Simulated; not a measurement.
# H₂Br (doublet): wave-function methods side by side at distance Br1–H2 along a hydrogen transfer = 1.421 Å, cc-pVDZ, part 2 of 2

Gaussian basis; cc-pVDZ, core rule «outside noble gas», up to 14 orbitals frozen. Earlier steps stand in the parts before.

### 11 CCSDTQ on UHF

in.yaml

```yaml
crystal:
  periodic: [false, false, false]
  atoms:
    - {symbol: Br, position_ang: [0.000000, 0.000000, -1.286867]}
    - {symbol: H, position_ang: [0.000000, 0.000000, 0.133733]}
    - {symbol: H, position_ang: [0.000000, 0.000000, 1.153133]}
basis:
  gaussian: {orbitals: cc-pVDZ}
magnetization: {spin_polarized: true, initial_magnetization: 1}
correlation: {method: ccsdtq, electrons: outside_noble_gas}
```

Run with:

```bash
$ dft run in.yaml --threads 2 --pin off --events-out ev --progress --plain --max-ram 15360MiB --backend cuda --devices 0, --max-vram 18GiB
```

The program printed:

```text
Functional definition: HF
  name "HF"
  cite "Fock, Z. Phys. 61, 126 (1930) doi:10.1007/BF01340294"
  parent pbe
  exchange = exact_x
  correlation = 0
657 factors; integrals over basis functions are off by at most 2.3e-7 eV
mean field evaluation 1: about -70026.3766 eV, gradient 7.8e0 eV
mean field evaluation 2: about -70026.3832 eV, gradient 7.8e0 eV
mean field evaluation 4: about -70027.0645 eV, gradient 1.5e0 eV
mean field evaluation 8: about -70027.1027 eV, gradient 1.1e-3 eV
mean field evaluation 16: about -70027.0984 eV, gradient 4.3e-1 eV
mean field evaluation 32: about -70024.3069 eV, gradient 3.6e-4 eV
mean field -70027.10274789 eV, -2573.4485599099 hartree, gradient 2.3e-6 eV, S^2 0.773623; 1 other end points of the search recorded, 0 dependent functions left out
determinant -70027.10274789 eV, -2573.4485599099 hartree, with singles and doubles -70031.20340370 eV, -2573.5992562315 hartree
determinant -70024.30691957 eV, -2573.3458151140 hartree, with singles and doubles -70028.50165574 eV, -2573.4999688251 hartree
14 core orbitals not correlated: weight in the atoms' cores, before any rotation towards them, 1.000 or more for the frozen orbitals, at most 0.000 for the correlated occupied ones
reference -70027.10274789 eV, -2573.4485599099 hartree; 5, 4 occupied and 18, 19 virtual orbitals, 657 factors
second order -3.60393319 eV of doubles, -0.00000000 eV of singles
cycle   1  -3.96497197 eV  change   -3.6e-1 eV  update   4.6e-2
cycle   2  -4.15897142 eV  change   -1.9e-1 eV  update   2.0e-2
cycle   3  -4.17588576 eV  change   -1.7e-2 eV  update   9.3e-3
cycle   4  -4.17797881 eV  change   -2.1e-3 eV  update   4.7e-3
cycle   5  -4.18113605 eV  change   -3.2e-3 eV  update   1.9e-3
cycle   6  -4.18133493 eV  change   -2.0e-4 eV  update   8.8e-4
cycle   7  -4.18132086 eV  change    1.4e-5 eV  update   3.0e-4
cycle   8  -4.18144761 eV  change   -1.3e-4 eV  update   1.2e-4
cycle   9  -4.18147876 eV  change   -3.1e-5 eV  update   3.8e-5
cycle  10  -4.18145133 eV  change    2.7e-5 eV  update   1.6e-5
cycle  11  -4.18145759 eV  change   -6.3e-6 eV  update   5.8e-6
cycle  12  -4.18145841 eV  change   -8.2e-7 eV  update   2.1e-6
cycle  13  -4.18145878 eV  change   -3.7e-7 eV  update   8.0e-7
Total energy: -70031.28420667 eV, -2573.6022256858 hartree
```

Wall time 13 s (1 × H100 (card shared with other runs) with 2 threads of AMD EPYC 7R13, shared host); peak host memory 0.85 GiB.

From the report: ⟨S²⟩ of the determinant 0.774 (pure doublet: 0.75); correlation -4.1815 eV; T1 0.013; largest double amplitude 0.07.

### 12 CASSCF and MRCISD+Q, 3 electrons in 3 orbitals

Changes to in.yaml since step 11:

```diff
@@ -8,3 +8,3 @@
   gaussian: {orbitals: cc-pVDZ}
-magnetization: {spin_polarized: true, initial_magnetization: 1}
-correlation: {method: ccsdtq, electrons: outside_noble_gas}
+magnetization: {spin_polarized: false, initial_magnetization: 1}
+correlation: {method: fic_mrcisd_q, electrons: outside_noble_gas, active_space: {window: {electrons: 3, orbitals: 3}}}
```

Run with:

```bash
$ dft run in.yaml --threads 1 --pin off --events-out ev --progress --plain --max-ram 2560MiB --backend cpu
```

The program printed:

```text
Functional definition: HF
  name "HF"
  cite "Fock, Z. Phys. 61, 126 (1930) doi:10.1007/BF01340294"
  parent pbe
  exchange = exact_x
  correlation = 0
405 factors; integrals over basis functions are off by at most 1.1e-3 eV
mean field evaluation 1: about -70026.3704 eV, gradient 9.0e0 eV
mean field evaluation 2: about -70026.3706 eV, gradient 9.0e0 eV
mean field evaluation 4: about -70026.8919 eV, gradient 1.5e0 eV
mean field evaluation 8: about -70026.9382 eV, gradient 1.6e-3 eV
mean field evaluation 16: about -70024.2026 eV, gradient 1.6e-5 eV
mean field evaluation 32: about -70024.2026 eV, gradient 2.5e-6 eV
mean field -70026.93820950 eV, -2573.4425132357 hartree, gradient 1.7e-6 eV, S^2 0.750000; 3 other end points of the search recorded, 0 dependent functions left out
reference -70026.93820950 eV, -2573.4425132357 hartree; 19, 18 occupied and 18, 19 virtual orbitals, 405 factors
state -70027.50363363 eV, -2573.4632921890 hartree
contracted CI cycle   1: correlation 0.00000000 eV, 0.0000000000 hartree, residual 1.54e1 eV
contracted CI cycle   2: correlation -3.49478019 eV, -0.1284308032 hartree, residual 2.14e0 eV
contracted CI cycle   3: correlation -3.56590325 eV, -0.1310445272 hartree, residual 5.20e-1 eV
contracted CI cycle   4: correlation -3.57025039 eV, -0.1312042817 hartree, residual 1.38e-1 eV
contracted CI cycle   5: correlation -3.57056675 eV, -0.1312159078 hartree, residual 5.00e-2 eV
contracted CI cycle   6: correlation -3.57060979 eV, -0.1312174894 hartree, residual 1.81e-2 eV
contracted CI cycle   7: correlation -3.57061486 eV, -0.1312176757 hartree, residual 5.39e-3 eV
contracted CI cycle   8: correlation -3.57061533 eV, -0.1312176932 hartree, residual 1.42e-3 eV
state -70027.50363363 eV, -2573.4632921890 hartree; corrected -70031.28081010 eV, -2573.6021008641 hartree
state -70027.11770145 eV, -2573.4491094429 hartree
contracted CI cycle   1: correlation 0.00000000 eV, 0.0000000000 hartree, residual 1.58e1 eV
contracted CI cycle   2: correlation -3.77012164 eV, -0.1385494147 hartree, residual 2.31e0 eV
contracted CI cycle   3: correlation -3.87821285 eV, -0.1425216936 hartree, residual 6.82e-1 eV
contracted CI cycle   4: correlation -3.88837086 eV, -0.1428949934 hartree, residual 2.31e-1 eV
contracted CI cycle   5: correlation -3.88972898 eV, -0.1429449034 hartree, residual 9.40e-2 eV
contracted CI cycle   6: correlation -3.88991156 eV, -0.1429516130 hartree, residual 2.71e-2 eV
contracted CI cycle   7: correlation -3.88992492 eV, -0.1429521040 hartree, residual 7.95e-3 eV
contracted CI cycle   8: correlation -3.88992606 eV, -0.1429521462 hartree, residual 2.27e-3 eV
contracted CI cycle   9: correlation -3.88992615 eV, -0.1429521494 hartree, residual 5.94e-4 eV
state -70027.11770145 eV, -2573.4491094429 hartree; corrected -70031.28064761 eV, -2573.6020948928 hartree
state -70027.50363363 eV, -2573.4632921890 hartree; corrected -70031.28081010 eV, -2573.6021008641 hartree
Total energy: -70031.28081010 eV, -2573.6021008641 hartree
```

It took 1.9 s on 1 thread of AMD EPYC 7R13, shared host.

From the report: 9 determinants; active occupations 1.97, 1.00, 0.03.

### 13 CASSCF and NEVPT2, 3 electrons in 3 orbitals

Changes to in.yaml since step 12:

```diff
@@ -9,2 +9,2 @@
 magnetization: {spin_polarized: false, initial_magnetization: 1}
-correlation: {method: fic_mrcisd_q, electrons: outside_noble_gas, active_space: {window: {electrons: 3, orbitals: 3}}}
+correlation: {method: sc_nevpt2, electrons: outside_noble_gas, active_space: {window: {electrons: 3, orbitals: 3}}}
```

Same command.

The program printed:

```text
Functional definition: HF
  name "HF"
  cite "Fock, Z. Phys. 61, 126 (1930) doi:10.1007/BF01340294"
  parent pbe
  exchange = exact_x
  correlation = 0
405 factors; integrals over basis functions are off by at most 1.1e-3 eV
mean field evaluation 1: about -70026.3704 eV, gradient 9.0e0 eV
mean field evaluation 2: about -70026.3706 eV, gradient 9.0e0 eV
mean field evaluation 4: about -70026.8919 eV, gradient 1.5e0 eV
mean field evaluation 8: about -70026.9382 eV, gradient 1.6e-3 eV
mean field evaluation 16: about -70024.2026 eV, gradient 1.6e-5 eV
mean field evaluation 32: about -70024.2026 eV, gradient 2.5e-6 eV
mean field -70026.93820950 eV, -2573.4425132357 hartree, gradient 1.7e-6 eV, S^2 0.750000; 3 other end points of the search recorded, 0 dependent functions left out
reference -70026.93820950 eV, -2573.4425132357 hartree; 19, 18 occupied and 18, 19 virtual orbitals, 405 factors
state -70027.50363363 eV, -2573.4632921890 hartree
state -70027.50363363 eV, -2573.4632921890 hartree; corrected -70030.77444477 eV, -2573.5834922815 hartree
state -70027.11770145 eV, -2573.4491094429 hartree
state -70027.11770145 eV, -2573.4491094429 hartree; corrected -70030.66560906 eV, -2573.5794926430 hartree
state -70027.50363363 eV, -2573.4632921890 hartree; corrected -70030.77444477 eV, -2573.5834922815 hartree
Total energy: -70030.77444477 eV, -2573.5834922815 hartree
```

It took 1.5 s on 1 thread of AMD EPYC 7R13, shared host.

From the report: 9 determinants; active occupations 1.97, 1.00, 0.03.

### 14 CASSCF and MRCISD+Q, 9 electrons in 6 orbitals

Changes to in.yaml since step 13:

```diff
@@ -9,2 +9,2 @@
 magnetization: {spin_polarized: false, initial_magnetization: 1}
-correlation: {method: sc_nevpt2, electrons: outside_noble_gas, active_space: {window: {electrons: 3, orbitals: 3}}}
+correlation: {method: fic_mrcisd_q, electrons: outside_noble_gas, active_space: {window: {electrons: 9, orbitals: 6}, shells: [{species: Br, l: s, shell: 4}, {species: Br, l: p, shell: 4}, {species: H, l: s, shell: 1}]}}
```

Same command.

The program printed:

```text
Functional definition: HF
  name "HF"
  cite "Fock, Z. Phys. 61, 126 (1930) doi:10.1007/BF01340294"
  parent pbe
  exchange = exact_x
  correlation = 0
657 factors; integrals over basis functions are off by at most 2.3e-7 eV
mean field evaluation 1: about -70026.3644 eV, gradient 9.0e0 eV
mean field evaluation 2: about -70026.3708 eV, gradient 9.0e0 eV
mean field evaluation 4: about -70026.8915 eV, gradient 1.5e0 eV
mean field evaluation 8: about -70026.9374 eV, gradient 2.1e-1 eV
mean field evaluation 16: about -70024.2044 eV, gradient 3.6e-2 eV
mean field evaluation 32: about -70024.2026 eV, gradient 1.2e-4 eV
mean field -70026.93823078 eV, -2573.4425140177 hartree, gradient 3.3e-6 eV, S^2 0.750000; 3 other end points of the search recorded, 0 dependent functions left out
reference -70026.93823078 eV, -2573.4425140177 hartree; 19, 18 occupied and 18, 19 virtual orbitals, 657 factors
state -70027.55584417 eV, -2573.4652108912 hartree
contracted CI cycle   1: correlation 0.00000000 eV, 0.0000000000 hartree, residual 1.53e1 eV
contracted CI cycle   2: correlation -3.42853347 eV, -0.1259962812 hartree, residual 2.49e0 eV
contracted CI cycle   3: correlation -3.52290805 eV, -0.1294644829 hartree, residual 5.02e-1 eV
contracted CI cycle   4: correlation -3.52697396 eV, -0.1296139025 hartree, residual 1.06e-1 eV
contracted CI cycle   5: correlation -3.52713202 eV, -0.1296197108 hartree, residual 1.95e-2 eV
contracted CI cycle   6: correlation -3.52713724 eV, -0.1296199027 hartree, residual 3.71e-3 eV
contracted CI cycle   7: correlation -3.52713743 eV, -0.1296199098 hartree, residual 7.39e-4 eV
state -70027.55584417 eV, -2573.4652108912 hartree; corrected -70031.28285245 eV, -2573.6021759192 hartree
Total energy: -70031.28285245 eV, -2573.6021759192 hartree
Checks for a lower state left out: starts, orbital_swaps
```

Wall time 1.4 s (1 thread of AMD EPYC 7R13, shared host).

From the report: 32 determinants; active occupations 2.00, 2.00, 2.00, 1.97, 1.00, 0.03.

### 15 CASSCF and NEVPT2, 9 electrons in 6 orbitals

in.yaml

```yaml
crystal:
  periodic: [false, false, false]
  atoms:
    - {symbol: Br, position_ang: [0.000000, 0.000000, -1.286867]}
    - {symbol: H, position_ang: [0.000000, 0.000000, 0.133733]}
    - {symbol: H, position_ang: [0.000000, 0.000000, 1.153133]}
basis:
  gaussian: {orbitals: cc-pVDZ}
magnetization: {spin_polarized: false, initial_magnetization: 1}
correlation: {method: sc_nevpt2, electrons: outside_noble_gas, active_space: {window: {electrons: 9, orbitals: 6}, shells: [{species: Br, l: s, shell: 4}, {species: Br, l: p, shell: 4}, {species: H, l: s, shell: 1}]}}
```

Launched as before.

The program printed:

```text
Functional definition: HF
  name "HF"
  cite "Fock, Z. Phys. 61, 126 (1930) doi:10.1007/BF01340294"
  parent pbe
  exchange = exact_x
  correlation = 0
657 factors; integrals over basis functions are off by at most 2.3e-7 eV
mean field evaluation 1: about -70026.3644 eV, gradient 9.0e0 eV
mean field evaluation 2: about -70026.3708 eV, gradient 9.0e0 eV
mean field evaluation 4: about -70026.8915 eV, gradient 1.5e0 eV
mean field evaluation 8: about -70026.9374 eV, gradient 2.1e-1 eV
mean field evaluation 16: about -70024.2044 eV, gradient 3.6e-2 eV
mean field evaluation 32: about -70024.2026 eV, gradient 1.2e-4 eV
mean field -70026.93823078 eV, -2573.4425140177 hartree, gradient 3.3e-6 eV, S^2 0.750000; 3 other end points of the search recorded, 0 dependent functions left out
reference -70026.93823078 eV, -2573.4425140177 hartree; 19, 18 occupied and 18, 19 virtual orbitals, 657 factors
state -70027.55584417 eV, -2573.4652108912 hartree
state -70027.55584417 eV, -2573.4652108912 hartree; corrected -70030.46624492 eV, -2573.5721661460 hartree
Total energy: -70030.46624492 eV, -2573.5721661460 hartree
Checks for a lower state left out: starts, orbital_swaps
```

It took 1.1 s on 1 thread of AMD EPYC 7R13, shared host.

From the report: 32 determinants; active occupations 2.00, 2.00, 2.00, 1.97, 1.00, 0.03.

### 16 Full CI

in.yaml

```yaml
crystal:
  periodic: [false, false, false]
  atoms:
    - {symbol: Br, position_ang: [0.000000, 0.000000, -1.286867]}
    - {symbol: H, position_ang: [0.000000, 0.000000, 0.133733]}
    - {symbol: H, position_ang: [0.000000, 0.000000, 1.153133]}
basis:
  gaussian: {orbitals: cc-pVDZ}
magnetization: {spin_polarized: false, initial_magnetization: 1}
correlation: {method: fci, electrons: outside_noble_gas}
```

Run with:

```bash
$ dft run in.yaml --threads 2 --pin off --events-out ev --progress --plain --max-ram 15360MiB --backend cuda --devices 0, --max-vram 18GiB
```

The program printed:

```text
Functional definition: HF
  name "HF"
  cite "Fock, Z. Phys. 61, 126 (1930) doi:10.1007/BF01340294"
  parent pbe
  exchange = exact_x
  correlation = 0
657 factors; integrals over basis functions are off by at most 2.3e-7 eV
mean field evaluation 1: about -70026.3644 eV, gradient 9.0e0 eV
mean field evaluation 2: about -70026.3708 eV, gradient 9.0e0 eV
mean field evaluation 4: about -70026.8915 eV, gradient 1.5e0 eV
mean field evaluation 8: about -70026.9374 eV, gradient 2.1e-1 eV
mean field evaluation 16: about -70024.2044 eV, gradient 3.6e-2 eV
mean field evaluation 32: about -70024.2026 eV, gradient 1.2e-4 eV
mean field -70026.93823078 eV, -2573.4425140177 hartree, gradient 3.3e-6 eV, S^2 0.750000; 3 other end points of the search recorded, 0 dependent functions left out
determinant -70026.93823078 eV, -2573.4425140177 hartree, with singles and doubles -70031.19925353 eV, -2573.5991037153 hartree
determinant -70024.20260879 eV, -2573.3419817639 hartree, with singles and doubles -70028.49702702 eV, -2573.4997987230 hartree
14 core orbitals not correlated: weight in the atoms' cores, before any rotation towards them, 1.000 or more for the frozen orbitals, at most 0.000 for the correlated occupied ones
reference -70026.93823078 eV, -2573.4425140177 hartree; 5, 4 occupied and 18, 19 virtual orbitals, 657 factors
state -70031.28400018 eV, -2573.6022180974 hartree
Total energy: -70031.28400018 eV, -2573.6022180974 hartree
```

It took 7.5 s on 1 × H100 (card shared with other runs) with 2 threads of AMD EPYC 7R13, shared host; peak host memory 0.87 GiB.

From the report: 74,488,220 determinants, symmetry A1.

### 17 Natural occupations

Natural occupations of the FCI state about the gap (report; correlated orbitals 1 to 10): 1.983, 1.963, 1.963, 1.950, 0.998, 0.036, 0.015, 0.015, 0.015, 0.015. The count of effectively unpaired electrons, Σ n²(2 − n)², is 1.03; a single determinant of this spin has 1.

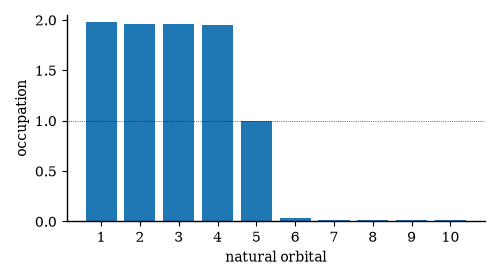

Natural occupations of the FCI state.

### 18 Misses and costs

The yardstick is full CI for this spin, exact in this basis with these frozen cores. Rows without a time come out of other runs: HF, MP2 and CCSD of CCSD(T), CCSDT of CCSDT(Q), CASSCF and MRCISD of the multireference runs.

Differences are taken before rounding.

| method | energy from the lowest RHF (kcal/mol) | from FCI (kcal/mol) | time |
| --- | --- | --- | --- |
| RHF | 0.00 | +100.22 |  |
| UHF | -3.79 | +96.42 |  |
| RMP2 | -86.94 | +13.28 |  |
| UMP2 | -86.90 | +13.31 |  |
| CISD | -93.93 | +6.29 | 0.98 s |
| RCCSD | -98.26 | +1.95 |  |
| UCCSD | -98.36 | +1.85 |  |
| RCCSD(T) | -99.85 | +0.37 | 1.2 s |
| UCCSD(T) | -99.87 | +0.35 | 1 s |
| BCCD(T) | -99.86 | +0.36 | 1.3 s |
| RCCSDT | -100.05 | +0.17 |  |
| UCCSDT | -100.07 | +0.15 |  |
| CISDTQ | -100.07 | +0.15 | 2.2 s (GPU) |
| RCCSDT(Q) | -100.20 | +0.01 | 5.5 s |
| UCCSDT(Q) | -100.21 | 0.00 | 4.5 s |
| RCCSDTQ | -100.21 | +0.01 | 9 s (GPU) |
| UCCSDTQ | -100.22 | 0.00 | 13 s (GPU) |
| CASSCF pair | -13.04 | +87.18 |  |
| NEVPT2 pair | -88.47 | +11.75 | 1.5 s |
| MRCISD pair | -95.38 | +4.84 |  |
| MRCISD+Q pair | -100.14 | +0.07 | 1.9 s |
| CASSCF valence | -14.24 | +85.97 |  |
| NEVPT2 valence | -81.36 | +18.86 | 1.1 s |
| MRCISD valence | -95.58 | +4.64 |  |
| MRCISD+Q valence | -100.19 | +0.03 | 1.4 s |
| FCI | -100.22 | 0 | 7.5 s (GPU) |

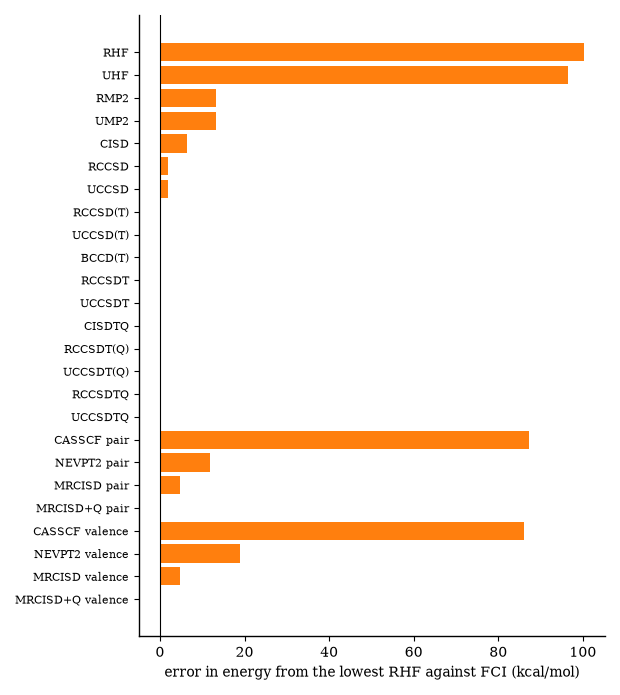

How far each level lands from FCI.

Some runs used a GPU and others CPU threads alone; cost is compared among the CPU runs only.

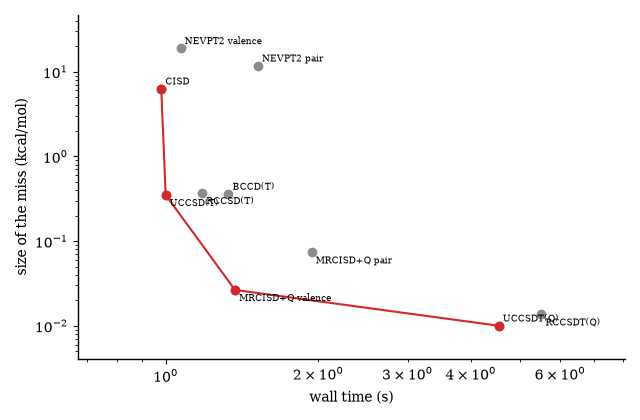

Miss against cost. Red marks the levels that no quicker level drawn beats. Misses under 0.01 kcal/mol are drawn at that value. Times are from a shared host.

### 19 Outcome

The summary covers parts 1 to 2.

| quantity | value |
| --- | --- |
| FCI below the RHF energy | -4.3458 eV |
| RMP2 from FCI | +13.28 kcal/mol |
| UMP2 from FCI | +13.31 kcal/mol |
| RCCSD from FCI | +1.95 kcal/mol |
| RCCSD(T) from FCI | +0.37 kcal/mol |
| UCCSD(T) from FCI | +0.35 kcal/mol |
| RCCSDT(Q) from FCI | +0.01 kcal/mol |
| UCCSDT(Q) from FCI | 0.00 kcal/mol |
| NEVPT2 pair from FCI | +11.75 kcal/mol |
| MRCISD+Q pair from FCI | +0.07 kcal/mol |
| NEVPT2 valence from FCI | +18.86 kcal/mol |
| levels within 1 kcal/mol (43 meV) | RCCSD(T), UCCSD(T), BCCD(T), RCCSDT, UCCSDT, CISDTQ, RCCSDT(Q), UCCSDT(Q), RCCSDTQ, UCCSDTQ, MRCISD+Q pair, MRCISD+Q valence |
| T1 diagnostic | 0.025 |
| effectively unpaired electrons | 1.03 |

In words: RCCSD(T) misses by +0.37 kcal/mol, 0.4 % of the correlation energy. One determinant dominates. Of the multireference levels listed MRCISD+Q valence comes nearest in total energy (+0.03 kcal/mol), which doesn't show that its space is the better one. These misses are within one basis, not against nature; the frozen cores of restricted and unrestricted runs differ, which can shift their rows.

For cost: UCCSDT(Q) gets within 0.00 kcal/mol in 4.5 s; the quickest level in the cost chart, CISD, takes 0.98 s and misses by 6.29 kcal/mol.
